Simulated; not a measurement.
# The cluster AgSe2 (doublet): a spread of methods and bases

How do the results and run time of the cluster AgSe2 (doublet) respond when the settings are drawn wide?

Method: the settings change from run to run; program: unnamed code, Gaussian basis.

1 further run of the same task is left out (set aside as unsound or not needed). Runs told in other sessions of the task aren't counted.

### Step 1. The relaxed structure

An earlier B3LYP-D4 in a triple-zeta def2 set relaxation fixed the geometry. Ag takes a core potential in def2 sets; no spin-orbit term is included.

3 atoms, charge 0, spin multiplicity 2.

Atoms are counted from 1 here; the program's logs count them from 0.

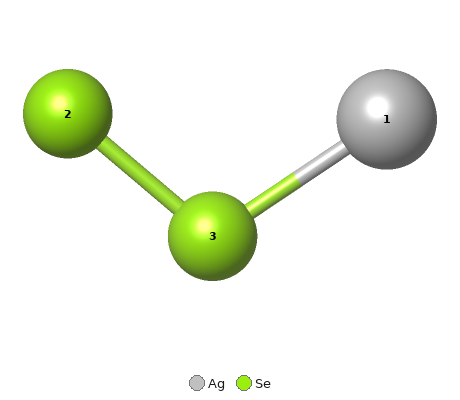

The structure; silver light grey, selenium green; atoms are numbered from 1 in the order of the file.

As a file:

```xyz
3
charge 0, multiplicity 2
Ag   -0.50714    1.71227    0.90867
Se   -0.21871   -1.87070   -0.30620
Se    0.72585    0.15843   -0.60247
```

### Step 2. PBE-QIDH/def2-mTZVP

Input file in.yaml:

```yaml
crystal:
  periodic: [false, false, false]
  atoms:
    - {symbol: Ag, position_ang: [-0.507139, 1.712272, 0.908673]}
    - {symbol: Se, position_ang: [-0.218711, -1.870699, -0.306203]}
    - {symbol: Se, position_ang: [0.725850, 0.158427, -0.602470]}
basis:
  gaussian: {orbitals: def2-mTZVP}
magnetization: {spin_polarized: true, initial_magnetization: 1}
hamiltonian: {xc: {name: PBE-QIDH}}
scf: {omitted_lower_state_checks: [starts]}
output: {forces: true}
```

Started as:

```
> dft run in.yaml --threads 4 --pin off --events-out ev --progress --plain --max-ram 3916MiB
```

Standard output (excerpt; [...] marks lines left out):

```text
Functional definition: PBE-QIDH
  name "PBE-QIDH"
  cite "Brémond, Sancho-García, Pérez-Jiménez & Adamo, J. Chem. Phys. 141, 031101 (2014) doi:10.1063/1.4890314"
  cite "Perdew, Burke & Ernzerhof, Phys. Rev. Lett. 77, 3865 (1996) doi:10.1103/PhysRevLett.77.3865"
[...]
1038 factors; integrals over basis functions are off by at most 6.4e-4 eV
[...]
mean field -134653.25553776 eV, -4948.4158697579 hartree, gradient 8.1e-6 eV, S^2 0.759768; 0 other end points of the search recorded, 0 dependent functions left out
18 core orbitals not correlated: weight in the atoms' cores, before any rotation towards them, 1.000 or more for the frozen orbitals, at most 0.000 for the correlated occupied ones
reference -134653.25555001 eV, -4948.4158702081 hartree; 26, 25 occupied and 61, 62 virtual orbitals, 1038 factors
second order -19.39926961 eV of doubles, -0.00000000 eV of singles
[...]
Total energy: -134659.72197321 eV, -4948.6535068777 hartree
Atom 0 at    -0.507139     1.712272     0.908673 Å, force     0.031282    -0.195442    -0.080083 eV/Å
Atom 1 at    -0.218711    -1.870699    -0.306203 Å, force    -0.014270     0.173006     0.058966 eV/Å
Atom 2 at     0.725850     0.158427    -0.602470 Å, force    -0.017012     0.022436     0.021117 eV/Å
Dipole moment:    -0.396908     1.012637     0.623553 e Å
Checks for a lower state left out: starts
```

Wall time 12 s (4 threads of Arm Neoverse V2, shared host).

Largest force 0.214 eV/Å, dipole 6.02 D, ⟨S²⟩ 0.760.

### Step 3. r2SCAN0/def2-mTZVPP

Options: restricted open-shell orbitals, finite nuclei, relativity set to none.

Input file in.yaml:

```yaml
crystal:
  periodic: [false, false, false]
  atoms:
    - {symbol: Ag, position_ang: [-0.507139, 1.712272, 0.908673]}
    - {symbol: Se, position_ang: [-0.218711, -1.870699, -0.306203]}
    - {symbol: Se, position_ang: [0.725850, 0.158427, -0.602470]}
basis:
  gaussian: {orbitals: def2-mTZVPP, nuclear_model: gaussian}
magnetization: {spin_polarized: false, initial_magnetization: 1}
hamiltonian: {xc: {name: r2SCAN0}, pseudopotentials: {relativity: none}}
```

Same command.

Standard output (excerpt; [...] marks lines left out):

```text
Functional definition: r2SCAN0
  name "r2SCAN0"
  cite "Bursch, Neugebauer, Ehlert & Grimme, J. Chem. Phys. 156, 134105 (2022) doi:10.1063/5.0086040"
  cite "Furness, Kaplan, Ning, Perdew & Sun, J. Phys. Chem. Lett. 11, 8208 (2020) doi:10.1021/acs.jpclett.0c02405"
  cite "Furness, Kaplan, Ning, Perdew & Sun, J. Phys. Chem. Lett. 11, 9248 (2020) doi:10.1021/acs.jpclett.0c03077"
  parent r2scan
[...]
1038 factors; integrals over basis functions are off by at most 6.4e-4 eV
[...]
mean field -134698.20478343 eV, -4950.0677240686 hartree, gradient 2.9e-5 eV, S^2 0.750000; 1 other end points of the search recorded, 0 dependent functions left out
reference -134698.20479812 eV, -4950.0677246083 hartree; 44, 43 occupied and 61, 62 virtual orbitals, 1038 factors
Total energy: -134698.20479812 eV, -4950.0677246083 hartree
```

Run time: 7.5 s. Hardware: 4 threads of Arm Neoverse V2, shared host.

### Step 4. wB97/def2-mTZVPP

This run has charge -1, multiplicity 1.

Input file in.yaml:

```yaml
crystal:
  periodic: [false, false, false]
  atoms:
    - {symbol: Ag, position_ang: [-0.507139, 1.712272, 0.908673]}
    - {symbol: Se, position_ang: [-0.218711, -1.870699, -0.306203]}
    - {symbol: Se, position_ang: [0.725850, 0.158427, -0.602470]}
basis:
  gaussian: {orbitals: def2-mTZVPP}
total_charge: -1
hamiltonian: {xc: {name: wB97}}
output: {forces: true}
```

The command is unchanged.

Standard output (excerpt; [...] marks lines left out):

```text
Functional definition: wB97
  name "wB97"
  cite "Chai & Head-Gordon, J. Chem. Phys. 128, 084106 (2008) doi:10.1063/1.2834918"
  cite "Becke, J. Chem. Phys. 107, 8554 (1997) doi:10.1063/1.475007"
[...]
  # The coefficients of nought are those of the uniform gas.
[...]
      + integral(e_c_pw_opposite_spin*poly(b97_u_opposite, 1, cos1, cos2, cos3, cos4))
1093 factors; their error is unknown
298 factors; integrals over basis functions are off by at most 4.5e-5 eV
[...]
mean field -134709.40062448 eV, -4950.4791636386 hartree, gradient 4.4e-5 eV, S^2 0.000000; 0 other end points of the search recorded, 0 dependent functions left out
[...]
reference -134709.40061559 eV, -4950.4791633118 hartree; 44, 44 occupied and 61, 61 virtual orbitals, 1093 factors
Total energy: -134709.40061559 eV, -4950.4791633118 hartree
Atom 0 at    -0.507139     1.712272     0.908673 Å, force     0.179432    -0.226571    -0.220030 eV/Å
Atom 1 at    -0.218711    -1.870699    -0.306203 Å, force    -0.481267    -1.033289     0.151107 eV/Å
Atom 2 at     0.725850     0.158427    -0.602470 Å, force     0.301835     1.259859     0.068923 eV/Å
Dipole moment:    -0.293149     1.291742     0.606047 e Å
```

Run time: 3.8 s. Hardware: 4 threads of Arm Neoverse V2, shared host.

Largest force 1.297 eV/Å.

### Step 5. All runs side by side

```tsv
level	charge	multiplicity	geometry	functions	energy (eV)	time
PBE-QIDH/def2-mTZVP	0	2	relaxed	105	-134659.722	12 s
r2SCAN0/def2-mTZVPP	0	2	relaxed	105	-134698.205	7.5 s
wB97/def2-mTZVPP	-1	1	relaxed	105	-134709.401	3.8 s
```

### Step 6. Outcome

| quantity | value |
| --- | --- |
| runs | 3 |
| quickest | wB97/def2-mTZVPP, 3.8 s |
| slowest | PBE-QIDH/def2-mTZVP, 12 s |
| spread of total energies, same state and geometry | 38.5 eV |

Run time spans a factor of 3, from wB97/def2-mTZVPP to PBE-QIDH/def2-mTZVP. The jobs differ in tasks and options as well as level. The totals spread over 38 eV; they can't be compared across methods or bases. At the B3LYP-D4/def2-TZVP geometry and in the same state, the sound runs without point charges leave forces up to 0.21 eV/Å (PBE-QIDH/def2-mTZVP).
